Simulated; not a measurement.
# HOF: shape, modes and thermochemistry

What shape does HOF take? The plan is to relax it, check the end point by its vibrations and derive ideal-gas thermochemistry.

Program: an electronic-structure code, Gaussian basis. Level of theory: RKS PBE0-D4/def2-TZVP. These are calculated values, not measurements.

The runs, in order: relaxation at PBE-D4/def2-SVP; relaxation at PBE0-D4/def2-TZVP; harmonic vibrations at the same level.

1 further run of the same task is left out (set aside as unsound or not needed).

**What was measured.**

From NIST CCCBDB Release 22 (SRD 101), experimental dipoles, for the gas of FHO: dipole moment 2.23 D.

The runs below are set against these values where they give the same quantity.

### 1 The system as given

SMILES `OF`, 3 atoms, charge 0, spin multiplicity 1.

Atoms are counted from 1 here; the program's logs count them from 0.

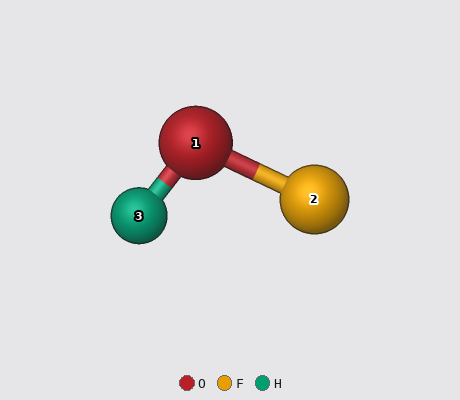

As it starts; oxygen red, fluorine amber, hydrogen teal; atoms are numbered from 1 in the order of the file.

Coordinates:

```
O     0.4144   -0.1971    0.2088
F    -0.2120    1.0204   -0.0048
H    -0.2024   -0.8233   -0.2040
```

The start is a force-field geometry with small random shifts, so a cheaper pass at PBE-D4/def2-SVP comes first.

### 2 Optimising with PBE-D4/def2-SVP (cheap first pass)

The input, in.yaml:

```yaml
crystal:
  periodic: [false, false, false]
  atoms:
    - {symbol: O, position_ang: [0.414430, -0.197140, 0.208800]}
    - {symbol: F, position_ang: [-0.212000, 1.020440, -0.004820]}
    - {symbol: H, position_ang: [-0.202430, -0.823300, -0.203980]}
basis:
  gaussian: {orbitals: def2-SVP}
hamiltonian: {xc: pbe, dispersion: d4}
relax: {f_tol: 0.03, max_steps: 200}
```

On the command line:

```sh
dft run in.yaml --threads 2 --pin off --events-out ev --progress --plain --max-ram 32768MiB --backend cpu
```

Log, shortened:

```text
Functional definition: PBE
  name "PBE"
  cite "Perdew, Burke & Ernzerhof, Phys. Rev. Lett. 77, 3865 (1996) doi:10.1103/PhysRevLett.77.3865"
  parent pbe
[...]
349 factors; their error is unknown
[...]
mean field -4768.09772517 eV, -175.2243594671 hartree, gradient 2.1e-5 eV, S^2 0.000000; 0 other end points of the search recorded, 0 dependent functions left out
[...]
reference -4768.09773596 eV, -175.2243598637 hartree; 9, 9 occupied and 24, 24 virtual orbitals, 349 factors
relax step   1: F+E_penalty+E_count = -4768.10823305 eV  Δ(F+E_penalty+E_count) = +0.000e0 eV  max|allowed force component| = 1.441e0 eV/Å  Δτ_max = 0.0000 Å  (22 SCF iters, accepted)
[...]
relax step   3: F+E_penalty+E_count = -4768.16145777 eV  Δ(F+E_penalty+E_count) = -1.469e-2 eV  max|allowed force component| = 6.748e-2 eV/Å  Δτ_max = 0.0206 Å  (24 SCF iters, accepted)
[...]
relax step   4: F+E_penalty+E_count = -4768.16152487 eV  Δ(F+E_penalty+E_count) = -6.710e-5 eV  max|allowed force component| = 1.279e-2 eV/Å  Δτ_max = 0.0013 Å  (21 SCF iters, accepted)
349 factors; their error is unknown
mean field -4768.15101809 eV, -175.2263179461 hartree, gradient 1.1e-5 eV, S^2 0.000000; 1 other end points of the search recorded, 0 dependent functions left out
[...]
reference -4768.15102890 eV, -175.2263183433 hartree; 9, 9 occupied and 24, 24 virtual orbitals, 349 factors
Total energy: -4768.16153568 eV, -175.2267044603 hartree
Atom 0 at     0.443650    -0.219265     0.222609 Å, force     0.008534     0.012790     0.006168 eV/Å
Atom 1 at    -0.229454     1.029086    -0.013576 Å, force     0.001916    -0.009782    -0.000019 eV/Å
Atom 2 at    -0.214195    -0.809821    -0.209033 Å, force    -0.010450    -0.003008    -0.006150 eV/Å
Dipole moment:    -0.188423    -0.329416    -0.141408 e Å
```

Wall time 1 s (2 threads of AMD EPYC 7R13, shared host).

Along the way:

| step | energy from step 1 (eV) | largest force component (eV/Å) |
| --- | --- | --- |
| 1 | 0.0000 | 1.4415 |
| 2 | -0.0385 | 0.6536 |
| 3 | -0.0532 | 0.0675 |
| 4 | -0.0533 | 0.0128 |

Close pairs (by a distance rule), those that changed most:

| bond | before (Å) | after (Å) | change (Å) |
| --- | --- | --- | --- |
| O1–F2 | 1.386 | 1.438 | +0.052 |
| O1–H3 | 0.971 | 0.984 | +0.013 |

### 3 Relaxation at PBE0-D4/def2-TZVP

The input, in.yaml:

```yaml
crystal:
  periodic: [false, false, false]
  atoms:
    - {symbol: O, position_ang: [0.443650, -0.219265, 0.222609]}
    - {symbol: F, position_ang: [-0.229454, 1.029086, -0.013576]}
    - {symbol: H, position_ang: [-0.214195, -0.809821, -0.209033]}
basis:
  gaussian: {orbitals: def2-TZVP}
hamiltonian: {xc: pbe0, dispersion: d4}
relax: {f_tol: 0.005, max_steps: 150}
```

Launched as before.

Log, shortened:

```text
Functional definition: PBE0
  name "PBE0"
  cite "Adamo & Barone, J. Chem. Phys. 110, 6158 (1999) doi:10.1063/1.478522"
  cite "Perdew, Burke & Ernzerhof, Phys. Rev. Lett. 77, 3865 (1996) doi:10.1103/PhysRevLett.77.3865"
  parent pbe
[...]
351 factors; their error is unknown
[...]
mean field -4773.92876329 eV, -175.4386461657 hartree, gradient 3.3e-5 eV, S^2 0.000000; 0 other end points of the search recorded, 0 dependent functions left out
[...]
reference -4773.92877464 eV, -175.4386465828 hartree; 9, 9 occupied and 59, 59 virtual orbitals, 351 factors
relax step   1: F+E_penalty+E_count = -4773.93721139 eV  Δ(F+E_penalty+E_count) = +0.000e0 eV  max|allowed force component| = 9.320e-1 eV/Å  Δτ_max = 0.0000 Å  (25 SCF iters, accepted)
[...]
relax step   4: F+E_penalty+E_count = -4773.95812566 eV  Δ(F+E_penalty+E_count) = -6.452e-5 eV  max|allowed force component| = 1.355e-2 eV/Å  Δτ_max = 0.0014 Å  (31 SCF iters, accepted)
[...]
relax step   5: F+E_penalty+E_count = -4773.95813195 eV  Δ(F+E_penalty+E_count) = -6.292e-6 eV  max|allowed force component| = 8.535e-4 eV/Å  Δτ_max = 0.0006 Å  (32 SCF iters, accepted)
351 factors; their error is unknown
[...]
mean field -4773.94968870 eV, -175.4394151604 hartree, gradient 1.8e-5 eV, S^2 0.000000; 1 other end points of the search recorded, 0 dependent functions left out
[...]
reference -4773.94970002 eV, -175.4394155764 hartree; 9, 9 occupied and 59, 59 virtual orbitals, 351 factors
Total energy: -4773.95814327 eV, -175.4397258602 hartree
Atom 0 at     0.430617    -0.210325     0.216347 Å, force    -0.000854     0.000319    -0.000440 eV/Å
Atom 1 at    -0.221954     1.014618    -0.011006 Å, force     0.000394    -0.000526     0.000161 eV/Å
Atom 2 at    -0.208662    -0.804293    -0.205340 Å, force     0.000459     0.000207     0.000279 eV/Å
Dipole moment:    -0.191008    -0.342180    -0.144262 e Å
```

Wall time 2.3 s (2 threads of AMD EPYC 7R13, shared host).

Along the way:

| step | energy from step 1 (eV) | largest force component (eV/Å) |
| --- | --- | --- |
| 1 | 0.0000 | 0.9320 |
| 2 | -0.0168 | 0.3962 |
| 3 | -0.0208 | 0.0429 |
| 4 | -0.0209 | 0.0135 |
| 5 | -0.0209 | 0.0009 |

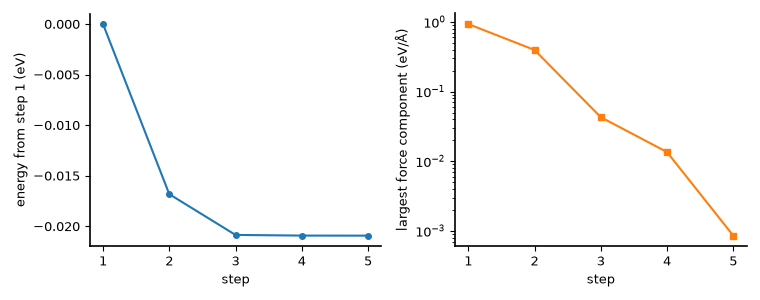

Energy and largest force along the relaxation.

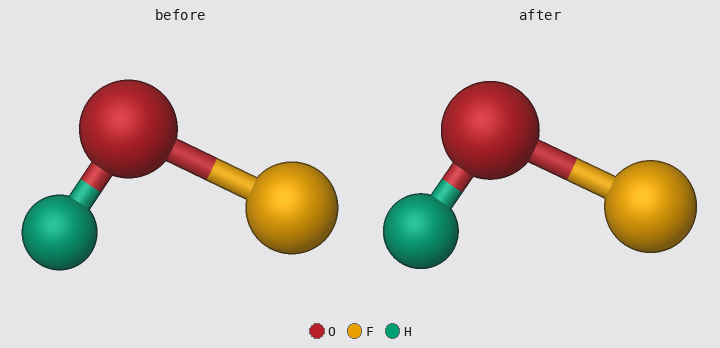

Before and after, at one scale.

Close pairs (by a distance rule), those that changed most:

| bond | before (Å) | after (Å) | change (Å) |
| --- | --- | --- | --- |
| O1–F2 | 1.438 | 1.406 | -0.031 |
| O1–H3 | 0.984 | 0.969 | -0.015 |

Mulliken charges of the relaxed molecule (report file):

| atom | value (e) |
| --- | --- |
| O1 | -0.22 |
| F2 | -0.12 |
| H3 | 0.34 |

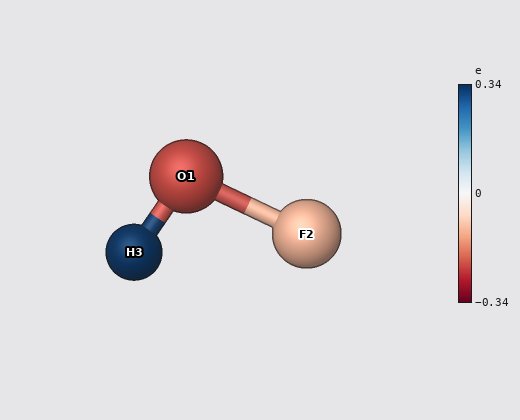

Mulliken charges of the relaxed molecule (report file), as colours on the atoms.

### 4 Harmonic vibrations

The input, in.yaml:

```yaml
crystal:
  periodic: [false, false, false]
  atoms:
    - {symbol: O, position_ang: [0.430617, -0.210325, 0.216347]}
    - {symbol: F, position_ang: [-0.221954, 1.014618, -0.011006]}
    - {symbol: H, position_ang: [-0.208662, -0.804293, -0.205340]}
basis:
  gaussian: {orbitals: def2-TZVP}
hamiltonian: {xc: pbe0, dispersion: d4}
phonons: {temperatures: {t_min: 298.15, t_max: 900, t_step: 200}}
```

Launched as before.

Log, shortened:

```text
Functional definition: PBE0
  name "PBE0"
  cite "Adamo & Barone, J. Chem. Phys. 110, 6158 (1999) doi:10.1063/1.478522"
  cite "Perdew, Burke & Ernzerhof, Phys. Rev. Lett. 77, 3865 (1996) doi:10.1103/PhysRevLett.77.3865"
  parent pbe
[...]
351 factors; their error is unknown
[...]
mean field -4773.94968866 eV, -175.4394151588 hartree, gradient 2.9e-5 eV, S^2 0.000000; 0 other end points of the search recorded, 0 dependent functions left out
[...]
reference -4773.94969998 eV, -175.4394155748 hartree; 9, 9 occupied and 59, 59 virtual orbitals, 351 factors
[...]
351 factors; their error is unknown
[...]
mean field -4773.94954470 eV, -175.4394098686 hartree, gradient 1.0e-6 eV, S^2 0.000000; 0 other end points of the search recorded, 0 dependent functions left out
[...]
reference -4773.94955602 eV, -175.4394102846 hartree; 9, 9 occupied and 59, 59 virtual orbitals, 351 factors
[...]
mean field -4773.94965168 eV, -175.4394137998 hartree, gradient 1.0e-6 eV, S^2 0.000000; 0 other end points of the search recorded, 0 dependent functions left out
[...]
reference -4773.94966300 eV, -175.4394142160 hartree; 9, 9 occupied and 59, 59 virtual orbitals, 351 factors
[...]
351 factors; their error is unknown
mean field -4773.94965412 eV, -175.4394138898 hartree, gradient 1.0e-6 eV, S^2 0.000000; 0 other end points of the search recorded, 0 dependent functions left out
[...]
reference -4773.94966544 eV, -175.4394143055 hartree; 9, 9 occupied and 59, 59 virtual orbitals, 351 factors
Total energy: -4773.95814323 eV, -175.4397258586 hartree
Atom 0 at     0.430617    -0.210325     0.216347 Å, force    -0.000863     0.000309    -0.000446 eV/Å
Atom 1 at    -0.221954     1.014618    -0.011006 Å, force     0.000393    -0.000529     0.000160 eV/Å
Atom 2 at    -0.208662    -0.804293    -0.205340 Å, force     0.000469     0.000220     0.000286 eV/Å
Dipole moment:    -0.191008    -0.342180    -0.144262 e Å
Vibrations: 1036.83 1433.66 3773.37 cm⁻¹, zero-point energy 0.387070 eV
```

Run time: 3.3 s. Hardware: 2 threads of AMD EPYC 7R13, shared host.

Motions are named by where the mode's potential energy lies. The modes, unscaled (a negative number is an imaginary wavenumber):

| mode | cm⁻¹ | motion |
| --- | --- | --- |
| 1 | 1037 | O–F stretch |
| 2 | 1434 | bend |
| 3 | 3773 | O–H stretch |

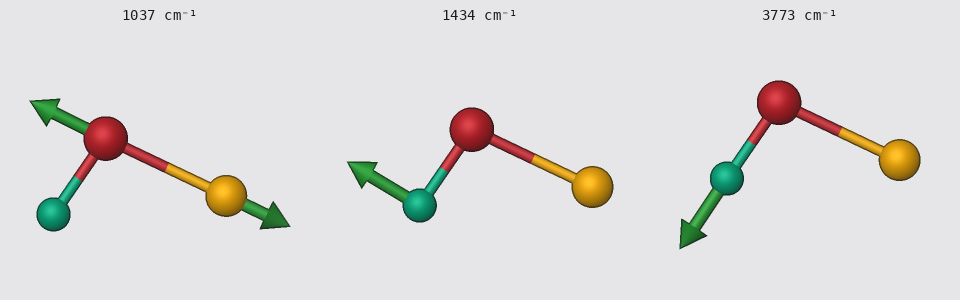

How the atoms move in 3 of the modes.

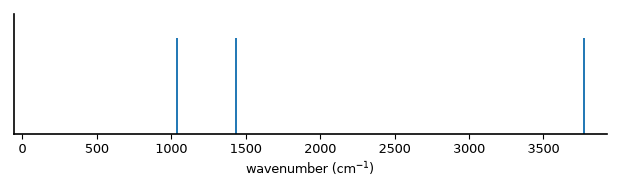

The harmonic wavenumbers as sticks (no intensities were computed).

Ideal gas, rigid rotor and harmonic oscillator at 298.15 K and 1 bar, with symmetry number 1:

| term | value |
| --- | --- |
| zero-point energy | 37.3 kJ/mol |
| H(298) − E | 47.4 kJ/mol |
| entropy, translation | 153.5 J/(mol K) |
| entropy, rotation | 72.1 J/(mol K) |
| entropy, vibration | 0.4 J/(mol K) |
| entropy, total | 226.1 J/(mol K) |

### 5 Results

```
                  quantity            value
               point group               Cs
                     steps            4 + 5
shift from the start (rms)          0.019 Å
              total energy    -4773.9581 eV
           dispersion term           -8 meV
             dipole moment           2.01 D
lowest, highest wavenumber  1037, 3773 cm⁻¹
         zero-point energy      37.3 kJ/mol
       entropy at 298.15 K  226.1 J/(mol K)
```

In words: The relaxed geometry lies 0.019 Å (rms) from the start; the bond that changed most is O1–F2, from 1.386 to 1.406 Å. No mode is imaginary: a true minimum at this level. The stiffest mode, 3773 cm⁻¹, is an O–H stretch. Harmonic hybrid wavenumbers usually lie a few per cent above measured fundamentals. The largest Mulliken charge, +0.34 e, sits on H3.

A measured value is 2.23 D (NIST CCCBDB Release 22 (SRD 101), experimental dipoles). The calculated dipole of 2.01 D is off by -0.22 D.
